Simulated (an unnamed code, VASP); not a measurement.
# Cross-check of SrO between VASP and the unnamed code

One calculation is typed for both programs; each brings its own data sets and cutoff. How far apart do they land?

Method: plane waves, with VASP 6.6.1 beside it; elastic constants at LDA and relaxation of cell and atoms at r2SCAN, in the unnamed code.

**1. Starting point**

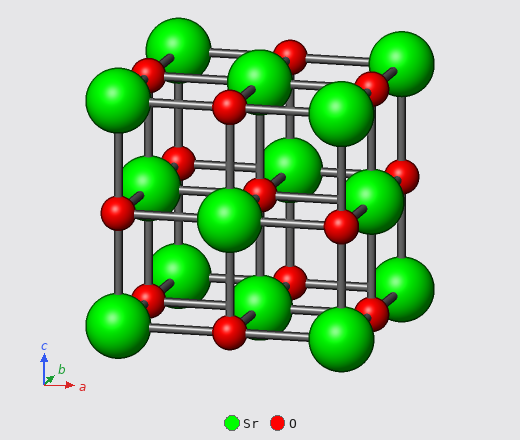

The starting structure, seen slightly off an axis (strontium green, oxygen red). This picture shows the conventional cell, with its axes. Some periodic images of atoms are drawn too.

As a file:

```xyz
2
Lattice="0.0000 2.5386 2.5386 2.5386 0.0000 2.5386 2.5386 2.5386 0.0000" Properties=species:S:1:pos:R:3 pbc="T T T"
Sr    0.0000    0.0000    0.0000
O     2.5386    2.5386    2.5386
```

**2. VASP: elastic constants, LDA**

Elastic constants are differences of stresses under small strains, so they test the stress and the mesh.

Lines of VASP's logs that name or quote its potential files are left out.

INCAR reads:

```
SYSTEM = SrO
PREC = Accurate
ENCUT = 800
EDIFF = 1E-08
NELM = 100
ISMEAR = 0
SIGMA = 0.03
LREAL = .FALSE.
ALGO = Normal
GGA = CA
NBANDS = 14
LORBIT = 11
LWAVE = .FALSE.
LCHARG = .FALSE.
KPAR = 4
IBRION = 6
NFREE = 2
POTIM = 0.015
ISIF = 3
NSW = 1
```

POSCAR reads:

```
SrO
1.0
    0.0000000000      2.5386124071      2.5386124071
    2.5386124071      0.0000000000      2.5386124071
    2.5386124071      2.5386124071      0.0000000000
Sr O
1 1
Direct
    0.0000000000      0.0000000000      0.0000000000
    0.5000000000      0.5000000000      0.5000000000
```

KPOINTS reads:

```
Automatic mesh
0
Gamma
8 8 8
0 0 0
```

PAW data sets: Sr_sv and O (LDA family, release 64).

Command:

```console
$ mpirun -np 4 vasp_std
```

Numbers of over 12 decimals in the logs are rounded to 6 here.

The program printed:

```text
[banner, memory and clock lines left out]
running    4 mpi-ranks, on    1 nodes
 distrk:  each k-point on    1 cores,    4 groups
 distr:  one band on    1 cores,    1 groups

 POSCAR found type information on POSCAR SrO
 POSCAR found :  2 types and       2 ions
 LDA part: xc-table for (Slater(with rela. corr.)+CA(PZ))
 , standard interpolation
 POSCAR, INCAR and KPOINTS ok, starting setup
 FFT: planning ... GRIDC
 FFT: planning ... GRID_SOFT
 FFT: planning ... GRID
 WAVECAR not read
 entering main loop
       N       E                     dE             d eps       ncg     rms          rms(c)
DAV:   1     0.987954342661E+02    0.98795E+02   -0.11070E+04   812   0.158E+03
DAV:   2    -0.110103347280E+02   -0.10981E+03   -0.99445E+02  1086   0.288E+02
DAV:   3    -0.154472170992E+02   -0.44369E+01   -0.44038E+01   998   0.550E+01
DAV:   4    -0.155872095117E+02   -0.13999E+00   -0.13996E+00  1126   0.844E+00
DAV:   5    -0.155881908220E+02   -0.98131E-03   -0.98130E-03   962   0.698E-01    0.185E+01
DAV:   6    -0.136078003076E+02    0.19804E+01   -0.68418E+00   830   0.210E+01    0.223E+01
DAV:   7    -0.134427303289E+02    0.16507E+00   -0.38646E-01   962   0.555E+00    0.124E+01
DAV:   8    -0.133932901200E+02    0.49440E-01   -0.13739E-01  1016   0.355E+00    0.137E+00
DAV:   9    -0.133942027676E+02   -0.91265E-03   -0.58531E-03  1180   0.483E-01    0.291E-01
DAV:  10    -0.133941038328E+02    0.98935E-04   -0.32279E-04   908   0.201E-01    0.148E-01
DAV:  11    -0.133941240064E+02   -0.20174E-04   -0.48066E-05   914   0.644E-02    0.185E-02
DAV:  12    -0.133941254968E+02   -0.14903E-05   -0.33257E-06   936   0.148E-02    0.106E-02
DAV:  13    -0.133941252169E+02    0.27990E-06   -0.12894E-06   962   0.857E-03    0.209E-03
DAV:  14    -0.133941252302E+02   -0.13355E-07   -0.59512E-08   898   0.223E-03    0.967E-04
DAV:  15    -0.133941252298E+02    0.45497E-09   -0.12026E-09   492   0.361E-04
   1 F= -.13394125E+02 E0= -.13394125E+02  d E =-.812523E-14
[... from here on, the cycles between the ionic steps are left out ...]
   2 F= -.13389647E+02 E0= -.13389647E+02  d E =-.225188E-18
   3 F= -.13388852E+02 E0= -.13388852E+02  d E =-.113244E-33
   9 F= -.13392835E+02 E0= -.13392835E+02  d E =-.910949E-16
  10 F= -.13392835E+02 E0= -.13392835E+02  d E =-.909684E-16
  11 F= -.13392835E+02 E0= -.13392835E+02  d E =-.910605E-16
  12 F= -.13392835E+02 E0= -.13392835E+02  d E =-.908970E-16
  13 F= -.13392835E+02 E0= -.13392835E+02  d E =-.911501E-16
  14 F= -.13393856E+02 E0= -.13393856E+02  d E =-.550008E-14
  15 F= -.13393856E+02 E0= -.13393856E+02  d E =-.553342E-14
  16 F= -.13393858E+02 E0= -.13393858E+02  d E =-.548075E-14
 Finite differences progress:
  Degree of freedom:   8/  8
  Displacement:        1/  2
  Total:              15/ 16
 bond charge predicted
       N       E                     dE             d eps       ncg     rms          rms(c)
DAV:   1    -0.133931986499E+02    0.65897E-03   -0.38430E+00  1652   0.130E+01    0.376E-01
DAV:   2    -0.133943910598E+02   -0.11924E-02   -0.24280E-02  2060   0.117E+00    0.316E-01
DAV:   3    -0.133938664736E+02    0.52459E-03   -0.12234E-03  1846   0.309E-01    0.972E-02
DAV:   4    -0.133938627314E+02    0.37422E-05   -0.22013E-04  1916   0.121E-01    0.293E-02
DAV:   5    -0.133938591154E+02    0.36160E-05   -0.11821E-05  1814   0.297E-02    0.159E-02
DAV:   6    -0.133938576387E+02    0.14768E-05   -0.34827E-06  1928   0.204E-02    0.432E-03
DAV:   7    -0.133938576216E+02    0.17082E-07   -0.66617E-07  1778   0.685E-03    0.133E-03
DAV:   8    -0.133938576223E+02   -0.74851E-09   -0.17369E-08  1504   0.137E-03
  17 F= -.13393858E+02 E0= -.13393858E+02  d E =-.552608E-14
 Finite differences progress:
  Degree of freedom:   8/  8
  Displacement:        2/  2
  Total:              16/ 16
```

OUTCAR, selected parts (step 2):

```text
ion  position               nearest neighbor table
   1  0.000  0.000  0.000-   2 2.54   2 2.54   2 2.54   2 2.54   2 2.54   2 2.54
   2  0.500  0.500  0.500-   1 2.54   1 2.54   1 2.54   1 2.54   1 2.54   1 2.54

  LATTYP: Found a face centered cubic cell.
 ALAT       =     5.0772248142

 Subroutine GETGRP returns: Found 48 space group operations
 (whereof 48 operations were pure point group operations)

The static configuration has the point symmetry O_h .

 Found     29 irreducible k-points:

   k-points           NKPTS =     29   k-points in BZ     NKDIM =     29   number of bands    NBANDS=     14

   dimension x,y,z NGX =    36 NGY =   36 NGZ =   36
   dimension x,y,z NGXF=    72 NGYF=   72 NGZF=   72

   ENCUT  =  800.0 eV  58.80 Ry    7.67 a.u.   8.28  8.28  8.28*2*pi/ulx,y,z

   NELECT =      16.0000    total number of electrons

 k-points in reciprocal lattice and weights: Automatic mesh
   0.00000000  0.00000000  0.00000000       0.002
   0.12500000  0.00000000  0.00000000       0.016
   0.25000000  0.00000000  0.00000000       0.016
   0.37500000  0.00000000  0.00000000       0.016
   0.50000000  0.00000000  0.00000000       0.008
   0.12500000  0.12500000  0.00000000       0.012
   0.25000000  0.12500000  0.00000000       0.047
   0.37500000  0.12500000  0.00000000       0.047
   0.50000000  0.12500000  0.00000000       0.047
[...]
-0.37500000  0.50000000  0.12500000       0.023
  -0.25000000  0.50000000  0.25000000       0.012

 average (electrostatic) potential at core
       1 -35.9686       2 -71.7395

 E-fermi :   1.6740

 k-point     1 :       0.0000    0.0000    0.0000
  band No.  band energies     occupation
    ...
      4     -12.1111      2.00000
      5     -12.1105      2.00000
      6       1.5282      2.00000
      7       1.5282      2.00000
      8       1.5284      2.00000
      9       5.6073      0.00000
     10       7.7145      0.00000
     11       7.7154      0.00000
     12       7.7154      0.00000
     13      10.0278      0.00000
    ...

 k-point     2 :       0.1250    0.0000    0.0000
  band No.  band energies     occupation
    ...
      4     -12.1250      2.00000
      5     -11.7558      2.00000
      6       1.0453      2.00000
      7       1.3117      2.00000
      8       1.3124      2.00000
      9       6.3298      0.00000
     10       7.5528      0.00000
     11       8.0393      0.00000
     12       8.0396      0.00000
     13      10.4682      0.00000
    ...

 k-point     3 :       0.2500    0.0000    0.0000
  band No.  band energies     occupation
    ...
      4     -12.1581      2.00000
      5     -11.2545      2.00000
      6       0.1658      2.00000
      7       0.8480      2.00000
      8       0.8485      2.00000
      9       7.5091      0.00000
     10       7.8925      0.00000
     11       8.9231      0.00000
     12       8.9232      0.00000
     13      11.5626      0.00000
    ...

  Total        0.0106891      0.0044319      0.0044319      0.0000000      0.0000000      0.0000000
  in kB        0.5233980      0.2170102      0.2170102      0.0000000      0.0000000      0.0000000
  external PRESSURE =       0.3191395 kB  Pullay stress =       0.0000000 kB

  energy-cutoff  :      800.00
  volume of cell :       32.72
      direct lattice vectors                 reciprocal lattice vectors
     0.000000000  2.538612407  2.538612407    -0.196957991  0.196957991  0.196957991
     2.538612407  0.000000000  2.538612407     0.196957991 -0.196957991  0.196957991
     2.538612407  2.538612407  0.000000000     0.196957991  0.196957991 -0.196957991

 POSITION                                       TOTAL-FORCE (eV/Angst)
 -----------------------------------------------------------------------------------
      0.00000      0.00000      0.00000        -0.035815      0.000000      0.000000
      2.52361      2.53861      2.53861         0.035815      0.000000      0.000000
 -----------------------------------------------------------------------------------
    total drift:                               -0.000171      0.000000      0.000000

  FREE ENERGIE OF THE ION-ELECTRON SYSTEM (eV)
  ---------------------------------------------------
  free  energy   TOTEN  =       -13.3938576223 eV

  energy  without entropy=      -13.3938576223  energy(sigma->0) =      -13.39385762

  SYMMETRIZED ELASTIC MODULI (kBar)
 Direction    XX          YY          ZZ          XY          YZ          ZX
 --------------------------------------------------------------------------------
 XX        2123.7529    515.8603    515.8603     -0.0000     -0.0000      0.0000
 YY         515.8603   2123.7529    515.8603     -0.0000     -0.0000     -0.0000
 ZZ         515.8603    515.8603   2123.7529      0.0000     -0.0000      0.0000
 XY          -0.0000     -0.0000      0.0000    563.4939      0.0000      0.0000
 YZ          -0.0000     -0.0000     -0.0000      0.0000    563.4939      0.0000
 ZX           0.0000     -0.0000      0.0000      0.0000      0.0000    563.4939
 --------------------------------------------------------------------------------

 Eigenvectors and eigenvalues of the dynamical matrix
 ----------------------------------------------------

   1 f  =    6.566194 THz    41.256615 2PiTHz  219.024661 cm-1    27.155585 meV
             X         Y         Z           dx          dy          dz
      0.000000  0.000000  0.000000    -0.393271    0.000000    0.000000
      2.538612  2.538612  2.538612     0.919423    0.000000    0.000000

   2 f  =    6.566194 THz    41.256615 2PiTHz  219.024661 cm-1    27.155585 meV
             X         Y         Z           dx          dy          dz
      0.000000  0.000000  0.000000     0.000000    0.393271    0.000000
      2.538612  2.538612  2.538612     0.000000   -0.919423    0.000000

   3 f  =    6.566194 THz    41.256615 2PiTHz  219.024661 cm-1    27.155585 meV
             X         Y         Z           dx          dy          dz
      0.000000  0.000000  0.000000     0.000000    0.000000   -0.393271
      2.538612  2.538612  2.538612     0.000000    0.000000    0.919423

   4 f/i=    0.002283 THz     0.014345 2PiTHz    0.076153 cm-1     0.009442 meV
             X         Y         Z           dx          dy          dz
      0.000000  0.000000  0.000000     0.000000   -0.919423    0.000000
      2.538612  2.538612  2.538612     0.000000   -0.393271    0.000000

   5 f/i=    0.002283 THz     0.014345 2PiTHz    0.076153 cm-1     0.009442 meV
             X         Y         Z           dx          dy          dz
      0.000000  0.000000  0.000000     0.000000    0.000000    0.919423
      2.538612  2.538612  2.538612     0.000000    0.000000    0.393271

   6 f/i=    0.002283 THz     0.014345 2PiTHz    0.076153 cm-1     0.009442 meV
             X         Y         Z           dx          dy          dz
      0.000000  0.000000  0.000000    -0.919423    0.000000    0.000000
      2.538612  2.538612  2.538612    -0.393271    0.000000    0.000000

 ELASTIC MODULI CONTR FROM IONIC RELAXATION (kBar)
 Direction    XX          YY          ZZ          XY          YZ          ZX
 --------------------------------------------------------------------------------
 XX           0.0000      0.0000      0.0000      0.0000      0.0000      0.0000
 YY           0.0000      0.0000      0.0000      0.0000      0.0000      0.0000
 ZZ           0.0000      0.0000      0.0000      0.0000      0.0000      0.0000
 XY           0.0000      0.0000      0.0000      0.0000      0.0000      0.0000
 YZ           0.0000      0.0000      0.0000      0.0000      0.0000      0.0000
 ZX           0.0000      0.0000      0.0000      0.0000      0.0000      0.0000
 --------------------------------------------------------------------------------

 TOTAL ELASTIC MODULI (kBar)
 Direction    XX          YY          ZZ          XY          YZ          ZX
 --------------------------------------------------------------------------------
 XX        2123.7529    515.8603    515.8603     -0.0000     -0.0000      0.0000
 YY         515.8603   2123.7529    515.8603     -0.0000     -0.0000     -0.0000
 ZZ         515.8603    515.8603   2123.7529      0.0000     -0.0000      0.0000
 XY          -0.0000     -0.0000      0.0000    563.4939      0.0000      0.0000
 YZ          -0.0000     -0.0000     -0.0000      0.0000    563.4939      0.0000
 ZX           0.0000     -0.0000      0.0000      0.0000      0.0000    563.4939
 --------------------------------------------------------------------------------

 total charge
# of ion       s       p       d       tot
------------------------------------------
    1        2.020   5.817   0.281   8.118
    2        1.538   3.417   0.000   4.955
--------------------------------------------------
tot          3.558   9.234   0.281  13.073

[... 3 further parts left out ...]
```

CONTCAR:

```
SrO
   1.00000000000000
     0.0000000000000000    2.5386124071000000    2.5386124071000000
     2.5386124071000000    0.0000000000000000    2.5386124071000000
     2.5386124071000000    2.5386124071000000    0.0000000000000000
  Sr              O
     1     1
Direct
     0.0000000000000000    0.0000000000000000    0.0000000000000000
     0.5029543698671857    0.4970456301328142    0.4970456301328142
```

[end of part 1 of 2]

[Lines on the potential files, build, host, timing and source positions are cut from VASP's logs without a mark.]

[Logs are printed without paths, hosts, clocks, repeated set-up lines and the standing remarks that a program may print on its own settings, such as how far it seeks lower states.]

[Hosts, paths, dates, database ids (printed as entryN), source tags and the programs' standing remarks are cut or masked in the printed files.]
